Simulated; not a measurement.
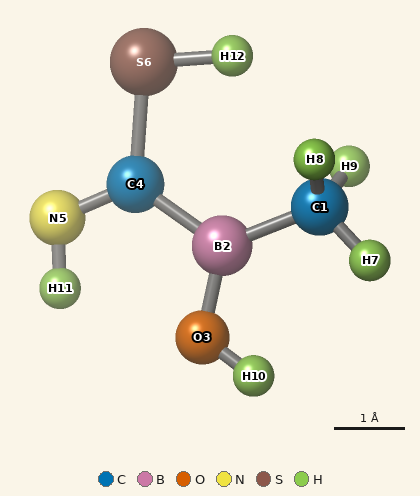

**Figure 1.** The structure as given in the input (ball-and-stick view, seen at a tilt; atoms are numbered from 1 in the order of the input).

**Single-point calculation of C₂H₆BNOS**

The run: single-point calculation of C₂H₆BNOS. Method and program: RKS wB97X/STO-3G.

The geometry comes from this level: PBE0-D4/def2-TZVP.

## The input
```yaml
crystal:
  periodic: [false, false, false]
  atoms:
    - {symbol: C, position_ang: [-0.009061, -1.264655, -0.773179]}
    - {symbol: B, position_ang: [-0.279762, -0.183614, 0.327106]}
    - {symbol: O, position_ang: [-1.077246, -0.415340, 1.398439]}
    - {symbol: C, position_ang: [0.328097, 1.293048, 0.331086]}
    - {symbol: N, position_ang: [0.075742, 2.154054, 1.230562]}
    - {symbol: S, position_ang: [1.416585, 1.823810, -0.958597]}
    - {symbol: H, position_ang: [-0.526013, -2.211239, -0.595287]}
    - {symbol: H, position_ang: [1.061866, -1.481863, -0.848493]}
    - {symbol: H, position_ang: [-0.315688, -0.899756, -1.759304]}
    - {symbol: H, position_ang: [-1.457109, -1.296812, 1.417684]}
    - {symbol: H, position_ang: [-0.556762, 1.747167, 1.920371]}
    - {symbol: H, position_ang: [1.416151, 0.679899, -1.656388]}
basis:
  gaussian: {orbitals: STO-3G, point_charges: [{charge: 0.50, position_ang: [6.137, -0.360, -0.399]}]}
hamiltonian: {xc: {name: wB97X}}
```

Hardware: 4 threads of AMD EPYC, 15 GiB of memory available, shared host.

Run as:
```bash
dft run in.yaml --threads 4 --pin off --events-out ev --progress --plain --max-ram 10444MiB
```

## The program's output
```
Functional definition: wB97X
  name "wB97X"
  cite "Chai & Head-Gordon, J. Chem. Phys. 128, 084106 (2008) doi:10.1063/1.2834918"
  cite "Becke, J. Chem. Phys. 107, 8554 (1997) doi:10.1063/1.475007"
  parameter omega = 0.3/bohr
  parameter cx = 0.157706
  parameter cx1 = 0.726479
  parameter cx2 = 1.04760
  parameter cx3 = -5.70635
  parameter cx4 = 13.2794
  parameter css1 = -4.33879
  parameter css2 = 18.2308
  parameter css3 = -31.7430
  parameter css4 = 17.2901
  parameter cos1 = 2.37031
  parameter cos2 = -11.3995
  parameter cos3 = 6.58405
  parameter cos4 = -3.78132
  # The coefficients of nought are those of the uniform gas.
  exchange = spin_sum(e_x_unif_sr(omega)*poly(b97_u_x, 1 - cx, cx1, cx2, cx3, cx4)) + cx*exact_x_sr(omega)
      + exact_x_lr(omega)
  correlation = spin_sum(e_c_pw_same_spin*poly(b97_u_same, 1, css1, css2, css3, css4))
      + integral(e_c_pw_opposite_spin*poly(b97_u_opposite, 1, cos1, cos2, cos3, cos4))
528 factors; integrals over basis functions are off by at most 7.5e-5 eV
202 factors; integrals over basis functions are off by at most 2.0e-6 eV
mean field evaluation 1: about -17014.6344 eV, gradient 3.2e1 eV
mean field evaluation 2: about -17015.0299 eV, gradient 3.6e1 eV
mean field evaluation 4: about -17018.1146 eV, gradient 9.9e-1 eV
mean field evaluation 8: about -17018.0516 eV, gradient 2.5e-2 eV
mean field -17018.05157751 eV, -625.4018602239 hartree, gradient 7.4e-5 eV, S^2 0.000000; 0 other end points of the search recorded, 0 dependent functions left out
reference -17018.05155803 eV, -625.4018595081 hartree; 27, 27 occupied and 13, 13 virtual orbitals, 528 factors
Total energy: -17018.05155803 eV, -625.4018595081 hartree
```

## Key numbers

- outcome: converged
- total energy: −17018.0516 eV
- SCF solution under orbital rotations: stable
- wall time: 1 s (CPU time 3.5 s)
- peak memory: 0.51 GiB
